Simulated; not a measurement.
# Where F_i (8-fold void) puts its levels in the gap of YOF (R-3m)

Charge states of F_i (8-fold void) in YOF (R-3m), set against the band edges. Model: a cell of 36 host atoms with 1 F put in.

Method: place-levels on PBEsol runs: charge-transition levels and formation energies with image-charge correction and potential alignment at the atomic sites.

## (1) The structure

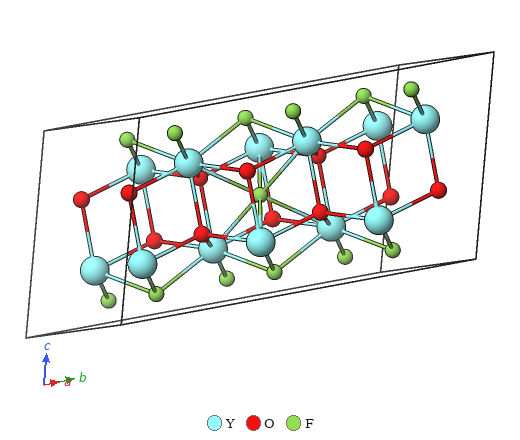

The starting structure, seen from a free direction (yttrium teal, oxygen red, fluorine green).

The cell holds 37 atoms: 12 Y, 12 O and 13 F. Cell: a = 7.548 Å, b = 11.323 Å, c = 6.641 Å, α = 73.5°, β = 73.5°, γ = 60.0°. It derives from YOF (space group R-3m). Nearest the centre at fractional (0.000, 0.667, 0.000): F37 at 0.00 Å, O15 at 2.34 Å, O34 at 2.34 Å, O10 at 2.34 Å, O33 at 2.34 Å, O28 at 2.34 Å, O9 at 2.34 Å, F18 at 2.45 Å.

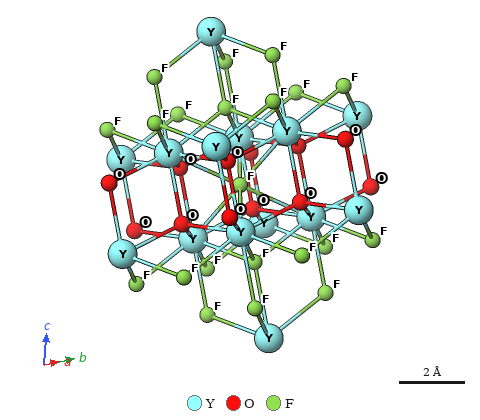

The atoms within 5 Å of the centre.

Coordinates:

```xyz
37
Lattice="-3.7742 6.5371 0.0000 -11.3226 0.0000 0.0000 -1.8871 1.0895 6.2730" Properties=species:S:1:pos:R:3 pbc="T T T"
Y    -1.8871    1.0895    1.4039
Y    -5.6613    3.2685    4.8691
O    -3.7742    2.1790    5.4236
O    -3.7742    2.1790    0.8494
F    -5.6613    3.2685    2.4492
F    -1.8871    1.0895    3.8238
Y    -5.6613    1.0895    1.4039
Y    -9.4355    3.2685    4.8691
O    -7.5484    2.1790    5.4236
O    -7.5484    2.1790    0.8494
F    -9.4355    3.2685    2.4492
F    -5.6613    1.0895    3.8238
Y    -9.4355    1.0895    1.4039
Y   -13.2096    3.2685    4.8691
O   -11.3226    2.1790    5.4236
O   -11.3226    2.1790    0.8494
F   -13.2096    3.2685    2.4492
F    -9.4355    1.0895    3.8238
Y    -3.7742    4.3581    1.4039
Y    -7.5484    6.5371    4.8691
O    -5.6613    5.4476    5.4236
O    -5.6613    5.4476    0.8494
F    -7.5484    6.5371    2.4492
F    -3.7742    4.3581    3.8238
Y    -7.5484    4.3581    1.4039
Y   -11.3226    6.5371    4.8691
O    -9.4355    5.4476    5.4236
O    -9.4355    5.4476    0.8494
F   -11.3226    6.5371    2.4492
F    -7.5484    4.3581    3.8238
Y   -11.3226    4.3581    1.4039
Y   -15.0967    6.5371    4.8691
O   -13.2096    5.4476    5.4236
O   -13.2096    5.4476    0.8494
F   -15.0967    6.5371    2.4492
F   -11.3226    4.3581    3.8238
F    -7.5484    0.0000    0.0000
```

The host's dielectric constants go in as inputs: (3.57, 3.57, 3.31) for the electrons alone, (13.25, 13.25, 12.58) with the ions, computed on the host (DFPT, PBEsol).

The cell's shortest repeat is 6.6 Å.

## (2) Charge states

Levels follow from differences of total energies between charge states, each relaxed by itself.

Each atom starts 0.05 Å or so off its site in a random direction: a symmetric start keeps its symmetry, and would miss off-centre moves and Jahn–Teller distortions. Forces are taken at the zone centre alone. The cell holds 1 electron more than the neutral one, with a uniform background that keeps it neutral on the whole.

One state's input; the others differ in charge, spin, start and seed, and in occupations where the table says so.

File qm1.relax/input.yaml:

```yaml
crystal:
  lattice:
    - [-1.8870926, 3.26854026, 0.0]
    - [-3.7741852, 0.0, 0.0]
    - [-1.8870926, 1.08951342, 6.27299346]
  atoms:
    - { symbol: "Y", position: [0.25873487, 0.25873487, 0.22379538] }
    - { symbol: "Y", position: [0.74126513, 0.74126513, 0.77620462] }
    - { symbol: O, position: [0.378469, 0.378469, 0.86459301] }
    - { symbol: O, position: [0.621531, 0.621531, 0.13540699] }
    - { symbol: F, position: [0.86985517, 0.86985517, 0.3904345] }
    - { symbol: F, position: [0.13014483, 0.13014483, 0.6095655] }
  supercell: [2, 3, 1]
  defects: [{ interstitial: { symbol: F, position: [0.0, 0.666667, 0.0] } }]
total_charge: -1
basis:
  ecutwfc: 420
  xc_grid: 2
hamiltonian:
  xc: pbesol
kpoints:
  mp_grid: { grid: [1, 1, 1] }
scf:
  occupations: { method: fixed }
  max_iter: 60
output:
  forces: true
  charged_corrections:
    epsilon: [3.57, 3.57, 3.31]
    static_epsilon: [13.25, 13.25, 12.58]
relax:
  f_tol: 0.03
  max_steps: 80
  random_displacement: { amplitude: 0.05, seed: 4830 }
checkpoint:
  write: "../qm1.relax.run"
  compress: false
  write_wavefunctions: true
  write_every: 100000
```

Started as:

```
dft run input.yaml --threads 2 --pin off --max-ram 3768MiB --backend cpu --events-out ev --progress --plain --runs-dir out
```

The relaxed structure is kept and the sampling changed to a 2×2×2 shifted mesh.

The run of this state that the levels use, under PBEsol:

File qm1.point/input.yaml:

```yaml
crystal:
  checkpoint: "../qm1.relax.run"
  host: checkpoint
total_charge: -1
basis:
  ecutwfc: 420
  xc_grid: 2
hamiltonian:
  xc: pbesol
kpoints:
  mp_grid: { grid: [2, 2, 2], shift: [0.5, 0.5, 0.5] }
scf:
  occupations: { method: fermi_dirac, width: 0.01 }
  max_iter: 60
output:
  forces: true
  eigenvalues: true
  charged_corrections:
    epsilon: [3.57, 3.57, 3.31]
    static_epsilon: [13.25, 13.25, 12.58]
    defect_position: [0.0, 0.666667, 0.0]
  eigenstates: { localisation: true }
  populations: true
  band_densities: [{ bands: [v1, v1] }, { bands: [c1, c1] }]
  write_density: true
  write_potential: true
  volumetric_format: npy
checkpoint:
  read: "../qm1.relax.run"
  write: "../qm1.point.run"
  compress: false
  write_wavefunctions: false
  write_every: 100000
```

Relaxations under PBEsol at the zone centre alone; times on 2 threads of Arm Neoverse V2, shared host:

| charge | moment (μB) | occupations | outcome | steps | largest displacement against the far atoms (Å) | time |
| --- | --- | --- | --- | --- | --- | --- |
| −1 | 0 | fixed | converged | 6 | 0.12 | 21 s |
| 0 | 1 | fixed | converged | 9 | 0.12 | 1.9 min |
| +1 | 0 | fixed | not converged | - | - | 14 s |
| +1 | 0 | fermi-dirac | converged | 7 | 0.11 | 58 s |

Single points under PBEsol at a 2×2×2 shifted mesh; times on 2 threads of Arm Neoverse V2, shared host:

| charge | moment (μB) | occupations | outcome | time |
| --- | --- | --- | --- | --- |
| −1 | 0 | fermi-dirac | converged | 52 s |
| 0 | 1 | fermi-dirac | converged | 2.7 min |
| +1 | 0 | fermi-dirac | converged | 56 s |

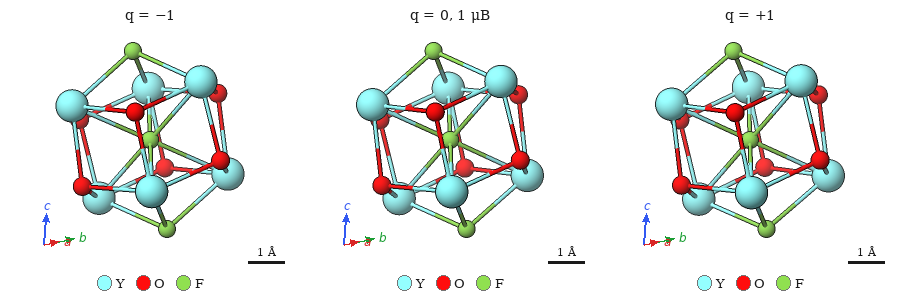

The structures near the centre after relaxation with PBEsol, by charge.

Distances (Å) from F37 to the nearest atoms after relaxation with PBEsol:

```csv
charge,moment (μB),1.,2.,3.,4.,5.,6.
−1,0,O 2.44,O 2.44,O 2.45,O 2.45,O 2.45,O 2.46
0,1,O 2.44,O 2.44,O 2.45,O 2.45,O 2.45,O 2.45
+1,0,O 2.43,O 2.43,O 2.44,O 2.44,O 2.45,O 2.45
```

## (3) Placing the levels, PBEsol

A charged cell interacts with its images and the background, and its potential has another zero than the host's. place-levels removes the first by a point-charge model, screened by the static dielectric constant since the ions have relaxed around the charge, and the second by comparing potentials at atoms far from the defect.

The host is a run of the defect-free crystal in the same cutoffs, grids and k-points, so that basis and sampling errors cancel in part in the differences. The host is run in a cell of 18 atoms on a matching mesh. Its band edges are searched through the zone by a band path, so the gap is smaller than, or equal to, that on the mesh. Chemical potentials are energies per atom of F (F2 molecule), run with the same functional and cutoff.

File levels.point.yaml:

```yaml
host:
  run: host.point.run
states: [qm1.point.run, q0_M1.point.run, qp1.point.run]
geometry_from:
  qm1.point.run: qm1.relax.run
  q0_M1.point.run: q0_M1.relax.run
  qp1.point.run: qp1.relax_smeared.run
  host.point.run: host.relax.run
chemical_potentials:
  F:
    energy: -797.642924
    dataset: <sha256 of the dataset>
```

Started as:

```
dft place-levels levels.point.yaml -- --threads 2 --pin off --max-ram 3768MiB
```

Log:

```text
[... repeated set-up lines and file paths are left out, and long positions are rounded to six places ...]
(+1/0) 0.000 eV above the valence edge (-0.274 eV without the band-filling correction), 4.945 eV under the conduction edge
(0/-1) 0.060 eV above the valence edge, 4.885 eV under the conduction edge
formation energy of charge +1: -0.280 eV with the Fermi level at the valence edge
formation energy of charge 0: -0.280 eV with the Fermi level at the valence edge
formation energy of charge -1: -0.220 eV with the Fermi level at the valence edge
  edges by pbesol, gap 4.945 eV; the host is sampled to repeats of 17.04 Å
  the defect's cells are sampled to repeats of 17.04 Å, like sampling
  charge +1: -62759.9118 eV with its correction of +0.214 eV, at epsilon [13.25, 13.25, 12.58], aligned at sites: +0.0182 eV, mean over 22 atomic sites at or beyond 3.32 Å from the defect at [0.0000, 0.6667, 0.0000], with +0.000000 for the charge's moments [...]
  states[2] (qp1.point.run): levels filled in part (TS 0.013 eV): its energy is of no whole electron's
  charge 0: +0.000 eV for its dipole among its images, +0.000 omitted
  states[1] (q0_M1.point.run): levels filled in part (TS 0.002 eV): its energy is of no whole electron's
  charge -1: -62743.5019 eV with its correction of -0.014 eV, at epsilon [13.25, 13.25, 12.58], aligned at sites: +0.2098 eV, mean over 22 atomic sites at or beyond 3.32 Å from the defect at [0.0000, 0.6667, 0.0000], with -0.109486 for the charge's moments [...]
  of states[2] (qp1.point.run): how wide its charge is, is not read beside other atoms or cores, and a band state would take no correction. [...]
  of states[1] (q0_M1.point.run): its alignment with the host at atomic sites is doubtful: the mean over the far sites moves by +0.1965 eV from their farther parts to their nearer, more than 0.05 eV. [...]
  of states[0] (qm1.point.run): how wide its charge is, is not read beside other atoms or cores, and a band state would take no correction. [...]
```

Elapsed: 0.15 s, on 2 threads of Arm Neoverse V2, shared host.

Under PBEsol the gap is 4.95 eV, (+1/0) 0.00 (with band filling), (0/−1) 0.06 eV.

Levels between the charges placed, in eV above the valence top:

|  | gap (eV) | (+1/0) | (0/−1) |
| --- | --- | --- | --- |
| PBEsol | 4.95 | 0.00 | 0.06 |

Corrections by state:

```
charge  moment (μB)  image terms and alignment (eV)  band filling (eV)                                  ε used  over the lowest of its charge, as the program ranks them, band filling apart (eV)
    +1          0.0                           0.214             -0.274  principal values (12.58, 13.25, 13.25)                                                                              0.000
     0          1.0                           0.000                  -                                       -                                                                              0.000
    −1          0.0                          -0.014                  -  principal values (12.58, 13.25, 13.25)                                                                              0.000
```

From the program's caveats on the states, each cut to its opening words:

- charge +1, −1: how wide its charge is, is not read beside other atoms or cores, and a band state would take no correction
- charge +1: a band-filling correction moves a carrier to the host's band edge, which changes its energy by -0.274 eV
- charge +1: its alignment with the host at atomic sites is doubtful: the mean over the far sites moves by +0.2139 eV from their farther parts to their nearer, more than [...]
- charge +1: the host's ions (past the first shell or, of a walk that freed a part, those that it held) aren't shown at rest: they stand up to 0.061 Å off their sites, 1.29 [...]
- charge +1: its sublattices stand up to 0.0159 Å off the host's, which by the two runs' forces adds about +0.01 eV to its energy against the host's, and moves the band [...]
- charge +1: its displacements don't fall off away from the defect: farther atoms stand 0.032 Å off the host's places
- charge 0 (1 μB): its alignment with the host at atomic sites is doubtful: the mean over the far sites moves by +0.1965 eV from their farther parts to their nearer, more than [...]
- charge 0 (1 μB): its sublattices stand up to 0.0219 Å off the host's, which by the two runs' forces adds about +0.04 eV to its energy against the host's, and moves the band [...]
- charge 0 (1 μB): its displacements don't fall off away from the defect: farther atoms stand 0.031 Å off the host's places
- charge −1: its alignment with the host at atomic sites is doubtful: the mean over the far sites moves by +0.1659 eV from their farther parts to their nearer, more than [...]
- charge −1: the far atoms show a dipole or second moment of the defect's charge, for which the correction takes or leaves out 0.109 eV: further moments aren't read, and [...]
- charge −1: its sublattices stand up to 0.0312 Å off the host's, which by the two runs' forces adds about +0.03 eV to its energy against the host's, and moves the band [...]
- charge −1: its displacements don't fall off away from the defect: farther atoms stand 0.028 Å off the host's places

Chemical potentials of the elements' reference phases, run alike. Formation energies (elemental references), with the Fermi level at the valence top and at the conduction bottom (gap 4.95 eV):

| charge | at valence top (eV) | at conduction bottom (eV) | correction included (eV) |
| --- | --- | --- | --- |
| +1 | -0.28 | 4.66 | -0.06 |
| 0 | -0.28 | -0.28 | 0.00 |
| −1 | -0.22 | -5.17 | -0.01 |

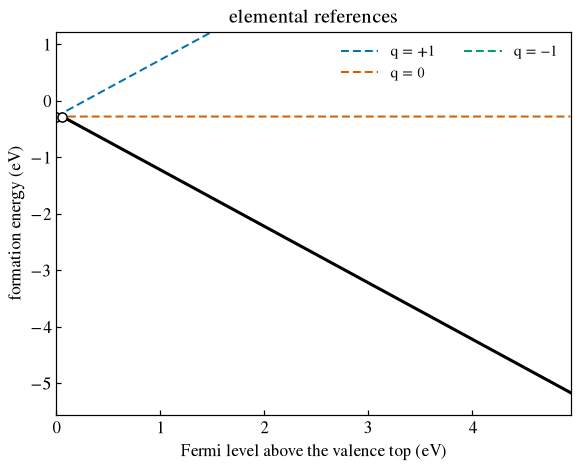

Formation energy against Fermi level; the thick line follows the lowest charge state and circles mark the transition levels.

The charge transition levels (eV, zero at the valence-band top of the host):

```
                   conduction bottom  valence top
F_i (8-fold void)               4.95         0.00
```

```
                    level  energy (eV)
F_i (8-fold void)  (+1/0)         0.00
F_i (8-fold void)  (0/−1)         0.06
```

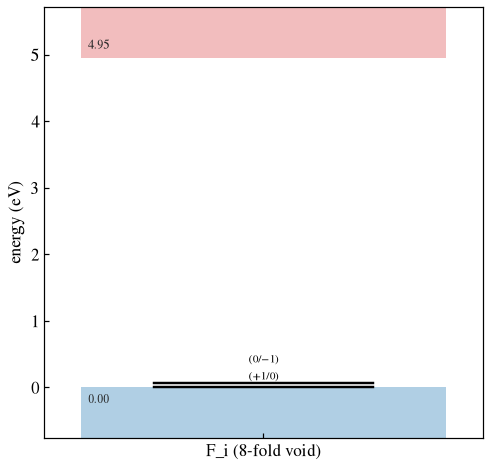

Charge transition levels. Shaded: valence and conduction bands.

## (4) place-levels, LDA

LDA on the same structure is run to see how far the result rests on the functional, though not on the errors that semilocal functionals share; the sampling changes too, to the zone centre alone, so differences hold both changes.

File qm1.lda/input.yaml:

```yaml
crystal:
  checkpoint: "../qm1.relax.run"
  host: checkpoint
total_charge: -1
basis:
  ecutwfc: 420
  xc_grid: 2
hamiltonian:
  xc: lda
kpoints:
  mp_grid: { grid: [1, 1, 1] }
scf:
  occupations: { method: fermi_dirac, width: 0.01 }
  max_iter: 60
output:
  forces: true
  eigenvalues: true
  charged_corrections:
    epsilon: [3.57, 3.57, 3.31]
    static_epsilon: [13.25, 13.25, 12.58]
    defect_position: [0.0, 0.666667, 0.0]
checkpoint:
  write: "../qm1.lda.run"
  compress: false
  write_wavefunctions: false
  write_every: 100000
```

Wall time 5.1 s (2 threads); peak memory 0.55 GiB.

File levels.lda.yaml:

```yaml
host:
  run: host.lda.run
states: [qm1.lda.run, q0_M1.lda.run, qp1.lda.run]
geometry_from:
  qm1.lda.run: qm1.relax.run
  q0_M1.lda.run: q0_M1.relax.run
  qp1.lda.run: qp1.relax_smeared.run
  host.lda.run: host.relax.run
chemical_potentials:
  F:
    energy: -790.693682
    dataset: <sha256 of the dataset>
```

Started as:

```
dft place-levels levels.lda.yaml -- --threads 2 --pin off --max-ram 3768MiB
```

Log:

```text
[...]
(0/-1) 0.010 eV above the valence edge, 4.853 eV under the conduction edge
formation energy of charge +1: -0.700 eV with the Fermi level at the valence edge
formation energy of charge 0: -0.700 eV with the Fermi level at the valence edge
formation energy of charge -1: -0.689 eV with the Fermi level at the valence edge
  edges by lda, gap 4.863 eV; the host is sampled to repeats of 6.64 Å
[... the lines on each state left out ...]
```

The job ended after 0.14 s (2 threads).

Under LDA the gap is 4.86 eV, (+1/0) 0.00 (with band filling), (0/−1) 0.01 eV; the stage before (PBEsol, at other k-points) gave a gap of 4.95 eV and levels within 0.05 eV of these.

## (5) Another choice

The levels are placed again with one choice changed, to see how much they rest on it.

levels.try1.yaml is levels.point.yaml with these lines changed:

```diff
+epsilon: 500.0
+static_epsilon: 500.0
```

Started as:

```
dft place-levels levels.try1.yaml -- --threads 2 --pin off --max-ram 3768MiB
```

Log:

```text
[...]
(0/-1) 0.000 eV above the valence edge (-0.038 eV without the band-filling correction), 4.945 eV under the conduction edge
formation energy of charge +1: -0.319 eV with the Fermi level at the valence edge
formation energy of charge 0: -0.319 eV with the Fermi level at the valence edge
formation energy of charge -1: -0.319 eV with the Fermi level at the valence edge
  edges by pbesol, gap 4.945 eV; the host is sampled to repeats of 17.04 Å
[... the lines on each state left out ...]
```

The job ended after 0.15 s (2 threads of Arm Neoverse V2, shared host).

The change: a very large dielectric constant, which removes the point-charge term and changes the alignment.

Levels in eV above the valence top; the changed ones are not the defect's:

```
           gap (eV)  (+1/0)  (0/−1)
  changed      4.95    0.00    0.00
as set up      4.95    0.00    0.06
```

The largest shift is 0.06 eV, band-filling terms included.

## (6) Side by side

Levels between neighbouring charges, in eV above each run's own valence top:

```csv
,gap (eV),(+1/0),(0/−1),CPU time a state at this stage (restarts are quicker than cold starts)
"PBEsol, 2×2×2 shifted mesh",4.95,0.00,0.06,3 min
"LDA on PBEsol structures, zone centre alone",4.86,0.00,0.01,27 s
```

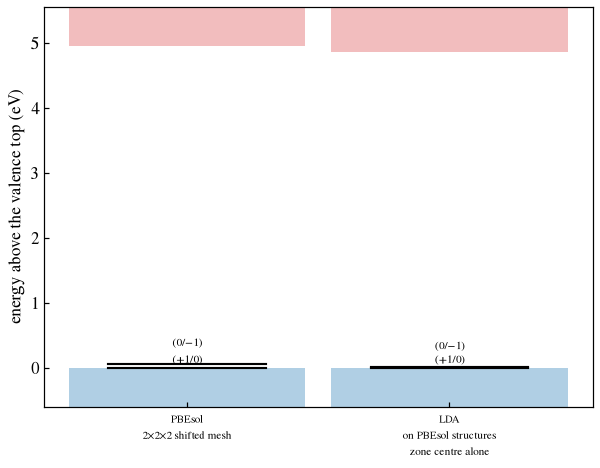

Levels between stable charges at each rung, each against its own band edges (shaded).

## (7) Summary of results

| Property | Result |
| --- | --- |
| gap of the host | 4.95 eV (PBEsol) |
| level (plus 1/0) | 0.00 eV above the valence top (-0.27 eV above the valence top without the band-filling term) |
| level (0/minus 1) | 0.06 eV above the valence top |
| lowest of the charges placed, just above the valence top (0.02 eV) | 0 |
| lowest of the charges placed, just below the conduction bottom (0.02 eV) | −1 |
| lowest formation energy at mid-gap of the charges run, elemental references | -2.69 eV |

What this shows: Of the charges placed (−1, 0 and +1), the lowest changes at 0.06 eV (0/−1) above the valence top, in a gap of 4.95 eV. (0/−1) lies 0.06 eV from a band edge, less than the doubt on such levels. Charges below −1 were not placed, so these runs say nothing of levels that involve them. States placed: +1 at 0 μB; 0 at 1 μB; −1 at 0 μB. Other spin states or structures, where not listed, weren't placed. The program finds carriers beyond a band edge of the host and adds a band-filling term at charge +1 (-0.27 eV); steps to such a charge show no bound level, and a defect level inside a band would be read the same way. The lowest formation energy (elemental references) is negative across the gap, so the defect would form by itself: these chemical potentials lie beyond what competing compounds allow, or the host is unstable against it. Charge +1 ran without spin polarisation alone, with filled and empty levels under 1 eV apart; a triplet, if lower, would move its levels. The program doubts the alignment of potentials for at least one state, a sign that the cell is small. Limits: the images are only 6.6 Å apart; PBEsol makes the gap too small and tends to spread out bound carriers; where a gas molecule sets a chemical potential or the host's formation energy, its binding is uncorrected; force components of up to 0.22 eV/Å remain in a run at the final settings.

[Logs are printed without paths, hosts, clocks, repeated set-up lines and the standing remarks that a program may print on its own settings, such as how far it seeks lower states.]

[Hosts, paths, dates, database ids (printed as entryN), source tags and the programs' standing remarks are cut or masked in the printed files.]

[Where a table of states has a column of steps, it counts the stored structures, which are thinned; the runs took as many ionic steps or more.]

[A defect's name tells the site on which it was built; relaxed atoms can leave that site.]

[For some hosts the program warned that the k-mesh of the response run may be too coarse for force constants and the static dielectric constant; such warnings are not shown here.]
